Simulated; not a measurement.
**C₄H₇NO: one molecule under many settings**

Aim: run C₄H₇NO under a spread of inputs, and see what each costs and gives.

Program: an electronic-structure code, Gaussian basis. Level of theory: the settings change from run to run. These are calculated values, not measurements.

**1. The geometry**

The geometry comes from an earlier relaxation with PBE0-D4 in a triple-zeta def2 set; it is a stationary point, not always the lowest conformer.

SMILES `C=C=C(N)OC`, 13 atoms, charge 0, spin multiplicity 1.

Atoms are counted from 1 here; the program's logs count them from 0.

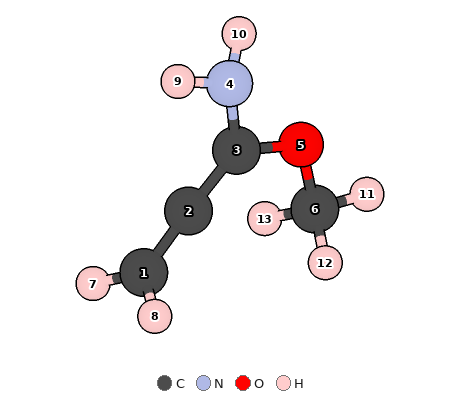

The structure; carbon dark grey, nitrogen light blue, oxygen red, hydrogen pink; atoms are numbered from 1 in the order of the file.

As a file:

```
C     0.55545   -2.08151    0.13413
C     0.52692   -0.77921    0.10119
C     0.55627    0.52645   -0.05924
N     1.70922    1.30248   -0.11789
O    -0.53799    1.30903   -0.21673
C    -1.77741    0.63874   -0.17680
H     0.44398   -2.64061    1.06248
H     0.69198   -2.68050   -0.76648
H     2.53666    0.78636    0.13661
H     1.62270    2.15320    0.42242
H    -2.54369    1.40500   -0.28025
H    -1.85970   -0.08141   -0.99636
H    -1.90389    0.10729    0.77182
```

**2. wB97/aug-cc-pVTZ**

Set apart from the defaults: unrestricted orbitals.

Contents of in.yaml:

```yaml
crystal:
  periodic: [false, false, false]
  atoms:
    - {symbol: C, position_ang: [0.555454, -2.081513, 0.134133]}
    - {symbol: C, position_ang: [0.526919, -0.779211, 0.101194]}
    - {symbol: C, position_ang: [0.556273, 0.526452, -0.059236]}
    - {symbol: N, position_ang: [1.709223, 1.302475, -0.117889]}
    - {symbol: O, position_ang: [-0.537992, 1.309030, -0.216731]}
    - {symbol: C, position_ang: [-1.777413, 0.638739, -0.176802]}
    - {symbol: H, position_ang: [0.443976, -2.640614, 1.062479]}
    - {symbol: H, position_ang: [0.691976, -2.680497, -0.766475]}
    - {symbol: H, position_ang: [2.536664, 0.786359, 0.136612]}
    - {symbol: H, position_ang: [1.622704, 2.153205, 0.422418]}
    - {symbol: H, position_ang: [-2.543689, 1.404998, -0.280255]}
    - {symbol: H, position_ang: [-1.859705, -0.081412, -0.996365]}
    - {symbol: H, position_ang: [-1.903888, 0.107291, 0.771815]}
basis:
  gaussian: {orbitals: aug-cc-pVTZ}
magnetization: {spin_polarized: true, initial_magnetization: 0}
hamiltonian: {xc: {name: wB97}}
output: {forces: true}
```

Started as:

```sh
> dft run in.yaml --threads 4 --pin off --events-out ev --progress --plain --max-ram 10444MiB
```

The log of the run (excerpt; [...] marks lines left out):

```text
Functional definition: wB97
  name "wB97"
  cite "Chai & Head-Gordon, J. Chem. Phys. 128, 084106 (2008) doi:10.1063/1.2834918"
  cite "Becke, J. Chem. Phys. 107, 8554 (1997) doi:10.1063/1.475007"
[...]
  # The coefficients of nought are those of the uniform gas.
[...]
      + integral(e_c_pw_opposite_spin*poly(b97_u_opposite, 1, cos1, cos2, cos3, cos4))
1660 factors; their error is unknown
918 factors; integrals over basis functions are off by at most 3.4e-5 eV
[...]
mean field -7798.34849068 eV, -286.5840211222 hartree, gradient 4.6e-5 eV, S^2 0.000000; 0 other end points of the search recorded, 0 dependent functions left out
[...]
reference -7798.34847113 eV, -286.5840204035 hartree; 23, 23 occupied and 414, 414 virtual orbitals, 1660 factors
Total energy: -7798.34847113 eV, -286.5840204035 hartree
Atom 0 at     0.555454    -2.081513     0.134133 Å, force     0.004327    -0.271391     0.027695 eV/Å
Atom 1 at     0.526919    -0.779211     0.101194 Å, force     0.014822     0.073938    -0.034291 eV/Å
Atom 2 at     0.556273     0.526452    -0.059236 Å, force    -0.062125    -0.230210     0.011815 eV/Å
Atom 3 at     1.709223     1.302475    -0.117889 Å, force     0.309170     0.192782     0.070510 eV/Å
Atom 4 at    -0.537992     1.309030    -0.216731 Å, force     0.008380     0.223969    -0.023102 eV/Å
Atom 5 at    -1.777413     0.638739    -0.176802 Å, force    -0.301355    -0.086487    -0.001760 eV/Å
Atom 6 at     0.443976    -2.640614     1.062479 Å, force     0.018697     0.049889    -0.017899 eV/Å
Atom 7 at     0.691976    -2.680497    -0.766475 Å, force    -0.020632     0.061010     0.019915 eV/Å
Atom 8 at     2.536664     0.786359     0.136612 Å, force     0.007972     0.018788    -0.006197 eV/Å
Atom 9 at     1.622704     2.153205     0.422418 Å, force     0.003576    -0.035325    -0.046483 eV/Å
Atom 10 at    -2.543689     1.404998    -0.280255 Å, force    -0.006076    -0.011088     0.000928 eV/Å
Atom 11 at    -1.859705    -0.081412    -0.996365 Å, force     0.013905     0.005340    -0.007012 eV/Å
Atom 12 at    -1.903888     0.107291     0.771815 Å, force     0.009340     0.008785     0.005881 eV/Å
Dipole moment:    -0.046794    -0.059010     0.218134 e Å
```

It took 64 s on 4 threads of Arm Neoverse V2, shared host; peak memory 3.4 GiB.

Largest force 0.371 eV/Å, dipole 1.11 D, ⟨S²⟩ 0.000.

**3. B97/STO-3G**

This run has atoms shaken by 0.03 Å, density fitting with def2-universal-jkfit, high accuracy.

Contents of in.yaml:

```yaml
crystal:
  periodic: [false, false, false]
  atoms:
    - {symbol: C, position_ang: [0.574982, -2.065024, 0.117611]}
    - {symbol: C, position_ang: [0.496390, -0.749559, 0.105304]}
    - {symbol: C, position_ang: [0.528210, 0.536090, -0.064113]}
    - {symbol: N, position_ang: [1.719157, 1.276012, -0.123051]}
    - {symbol: O, position_ang: [-0.515697, 1.317188, -0.204988]}
    - {symbol: C, position_ang: [-1.771212, 0.629207, -0.200954]}
    - {symbol: H, position_ang: [0.367544, -2.660613, 1.070315]}
    - {symbol: H, position_ang: [0.681577, -2.691661, -0.805960]}
    - {symbol: H, position_ang: [2.545757, 0.767659, 0.099580]}
    - {symbol: H, position_ang: [1.620079, 2.135800, 0.454167]}
    - {symbol: H, position_ang: [-2.560077, 1.428492, -0.262130]}
    - {symbol: H, position_ang: [-1.827679, -0.069978, -0.984293]}
    - {symbol: H, position_ang: [-1.923051, 0.182969, 0.762293]}
basis:
  gaussian: {orbitals: STO-3G, fitting: {mean_field: def2-universal-jkfit}}
hamiltonian: {xc: {name: B97}}
accuracy: high
```

Launched as before.

The log of the run (excerpt; [...] marks lines left out):

```text
Functional definition: B97
  name "B97"
  cite "Becke, J. Chem. Phys. 107, 8554 (1997) doi:10.1063/1.475007"
[...]
      + integral(e_c_pw_opposite_spin*poly(b97_u_opposite, cos0, cos1, cos2))
580 factors; integrals over basis functions are off by at most 5.1e-3 eV
[...]
mean field -7694.24889002 eV, -282.7584313589 hartree, gradient 2.9e-8 eV, S^2 0.000000; 0 other end points of the search recorded, 0 dependent functions left out
reference -7694.24889170 eV, -282.7584314209 hartree; 23, 23 occupied and 14, 14 virtual orbitals, 580 factors
Total energy: -7694.24889170 eV, -282.7584314209 hartree
```

Wall time 3.7 s (4 threads of Arm Neoverse V2, shared host).

**4. PBEsol/ANO-RCC-VTZP**

This run has charge +1, multiplicity 2, coordinates scaled by 1.25.

Contents of in.yaml:

```yaml
crystal:
  periodic: [false, false, false]
  atoms:
    - {symbol: C, position_ang: [0.694317, -2.601891, 0.167666]}
    - {symbol: C, position_ang: [0.658649, -0.974014, 0.126492]}
    - {symbol: C, position_ang: [0.695341, 0.658065, -0.074045]}
    - {symbol: N, position_ang: [2.136529, 1.628094, -0.147361]}
    - {symbol: O, position_ang: [-0.672490, 1.636287, -0.270914]}
    - {symbol: C, position_ang: [-2.221767, 0.798423, -0.221002]}
    - {symbol: H, position_ang: [0.554970, -3.300767, 1.328099]}
    - {symbol: H, position_ang: [0.864971, -3.350622, -0.958093]}
    - {symbol: H, position_ang: [3.170831, 0.982948, 0.170766]}
    - {symbol: H, position_ang: [2.028380, 2.691507, 0.528023]}
    - {symbol: H, position_ang: [-3.179612, 1.756247, -0.350319]}
    - {symbol: H, position_ang: [-2.324632, -0.101765, -1.245456]}
    - {symbol: H, position_ang: [-2.379860, 0.134113, 0.964768]}
basis:
  gaussian: {orbitals: ANO-RCC-VTZP}
total_charge: 1
magnetization: {spin_polarized: true, initial_magnetization: 1}
hamiltonian: {xc: {name: PBEsol}}
```

Same command.

The log of the run:

```text
Functional definition: PBEsol
  name "PBEsol"
  cite "Perdew et al., Phys. Rev. Lett. 100, 136406 (2008) doi:10.1103/PhysRevLett.100.136406"
  cite "Perdew, Burke & Ernzerhof, Phys. Rev. Lett. 77, 3865 (1996) doi:10.1103/PhysRevLett.77.3865"
  parent pbesol
  exchange = pbesol_x
  correlation = pbesol_c
1694 factors; their error is unknown
mean field evaluation 1: about -7725.9781 eV, gradient 6.3e1 eV
mean field evaluation 2: about -7475.6732 eV, gradient 1.8e2 eV
mean field evaluation 4: about -7739.4718 eV, gradient 2.7e1 eV
mean field evaluation 8: about -7743.3600 eV, gradient 7.6e0 eV
mean field evaluation 16: about -7743.5986 eV, gradient 6.5e-2 eV
mean field evaluation 32: about -7743.5988 eV, gradient 8.2e-5 eV
mean field -7743.59876307 eV, -284.5720057432 hartree, gradient 4.2e-5 eV, S^2 0.788778; 6 other end points of the search recorded, 0 dependent functions left out
reference -7743.59883237 eV, -284.5720082898 hartree; 23, 22 occupied and 255, 256 virtual orbitals, 1694 factors
Total energy: -7743.59883237 eV, -284.5720082898 hartree
Relativity: scalar
```

Run time: 15 s. Hardware: 4 threads of Arm Neoverse V2, shared host; peak memory 0.7 GiB.

⟨S²⟩ 0.789.

**5. LC-wPBE/x2c-TZVPPall**

Options: charge +1, multiplicity 2, the search for lower states set to full.

Contents of in.yaml:

```yaml
crystal:
  periodic: [false, false, false]
  atoms:
    - {symbol: C, position_ang: [0.555454, -2.081513, 0.134133]}
    - {symbol: C, position_ang: [0.526919, -0.779211, 0.101194]}
    - {symbol: C, position_ang: [0.556273, 0.526452, -0.059236]}
    - {symbol: N, position_ang: [1.709223, 1.302475, -0.117889]}
    - {symbol: O, position_ang: [-0.537992, 1.309030, -0.216731]}
    - {symbol: C, position_ang: [-1.777413, 0.638739, -0.176802]}
    - {symbol: H, position_ang: [0.443976, -2.640614, 1.062479]}
    - {symbol: H, position_ang: [0.691976, -2.680497, -0.766475]}
    - {symbol: H, position_ang: [2.536664, 0.786359, 0.136612]}
    - {symbol: H, position_ang: [1.622704, 2.153205, 0.422418]}
    - {symbol: H, position_ang: [-2.543689, 1.404998, -0.280255]}
    - {symbol: H, position_ang: [-1.859705, -0.081412, -0.996365]}
    - {symbol: H, position_ang: [-1.903888, 0.107291, 0.771815]}
basis:
  gaussian: {orbitals: x2c-TZVPPall}
total_charge: 1
magnetization: {spin_polarized: true, initial_magnetization: 1}
hamiltonian: {xc: {name: LC-wPBE}}
scf: {lower_state_search: full}
```

Same command.

The log of the run (excerpt; [...] marks lines left out):

```text
Functional definition: LC-wPBE
  name "LC-wPBE"
  cite "Vydrov & Scuseria, J. Chem. Phys. 125, 234109 (2006) doi:10.1063/1.2409292"
  cite "Heyd & Scuseria, J. Chem. Phys. 120, 7274 (2004) doi:10.1063/1.1668634"
  cite "Ernzerhof & Perdew, J. Chem. Phys. 109, 3313 (1998) doi:10.1063/1.476928"
  cite "Perdew, Burke & Ernzerhof, Phys. Rev. Lett. 77, 3865 (1996) doi:10.1103/PhysRevLett.77.3865"
  parent pbe
[...]
1439 factors; their error is unknown
444 factors; integrals over basis functions are off by at most 1.9e-5 eV
[...]
mean field -7790.95594626 eV, -286.3123501256 hartree, gradient 3.8e-5 eV, S^2 0.766032; 3 other end points of the search recorded, 0 dependent functions left out
reference -7790.95594627 eV, -286.3123501259 hartree; 23, 22 occupied and 261, 262 virtual orbitals, 1439 factors
Total energy: -7790.95594627 eV, -286.3123501259 hartree
Relativity: scalar
```

Run time: 17 s. Hardware: 4 threads of Arm Neoverse V2, shared host; peak memory 1.1 GiB.

⟨S²⟩ 0.766.

**6. B2GP-PLYP/def2-SVP**

Options: coordinates scaled by 1.05.

Contents of in.yaml:

```yaml
crystal:
  periodic: [false, false, false]
  atoms:
    - {symbol: C, position_ang: [0.583226, -2.185589, 0.140839]}
    - {symbol: C, position_ang: [0.553265, -0.818171, 0.106254]}
    - {symbol: C, position_ang: [0.584086, 0.552775, -0.062198]}
    - {symbol: N, position_ang: [1.794684, 1.367599, -0.123784]}
    - {symbol: O, position_ang: [-0.564892, 1.374481, -0.227568]}
    - {symbol: C, position_ang: [-1.866284, 0.670675, -0.185642]}
    - {symbol: H, position_ang: [0.466175, -2.772644, 1.115603]}
    - {symbol: H, position_ang: [0.726575, -2.814522, -0.804799]}
    - {symbol: H, position_ang: [2.663498, 0.825677, 0.143443]}
    - {symbol: H, position_ang: [1.703839, 2.260866, 0.443539]}
    - {symbol: H, position_ang: [-2.670874, 1.475248, -0.294268]}
    - {symbol: H, position_ang: [-1.952691, -0.085483, -1.046183]}
    - {symbol: H, position_ang: [-1.999082, 0.112655, 0.810405]}
basis:
  gaussian: {orbitals: def2-SVP}
hamiltonian: {xc: {name: B2GP-PLYP}}
```

The command is unchanged.

The log of the run (excerpt; [...] marks lines left out):

```text
Functional definition: B2GP-PLYP
  name "B2GP-PLYP"
  cite "Karton, Tarnopolsky, Lamère, Schatz & Martin, J. Phys. Chem. A 112, 12868 (2008) doi:10.1021/jp801805p"
  cite "Becke, Phys. Rev. A 38, 3098 (1988) doi:10.1103/PhysRevA.38.3098"
  cite "Lee, Yang & Parr, Phys. Rev. B 37, 785 (1988) doi:10.1103/PhysRevB.37.785"
[...]
1226 factors; integrals over basis functions are off by at most 1.1e-3 eV
[...]
mean field -7769.88735532 eV, -285.5380936894 hartree, gradient 4.0e-6 eV, S^2 0.000000; 0 other end points of the search recorded, 0 dependent functions left out
6 core orbitals not correlated: weight in the atoms' cores, before any rotation towards them, 1.000 or more for the frozen orbitals, at most 0.000 for the correlated occupied ones
reference -7769.88748678 eV, -285.5380985204 hartree; 17, 17 occupied and 96, 96 virtual orbitals, 1226 factors
second order -28.54528643 eV of doubles, -0.00000000 eV of singles
Total energy: -7780.16378990 eV, -285.9157456944 hartree
```

It took 1.8 s on 4 threads of Arm Neoverse V2, shared host.

(Continued in part 2 of 2.)
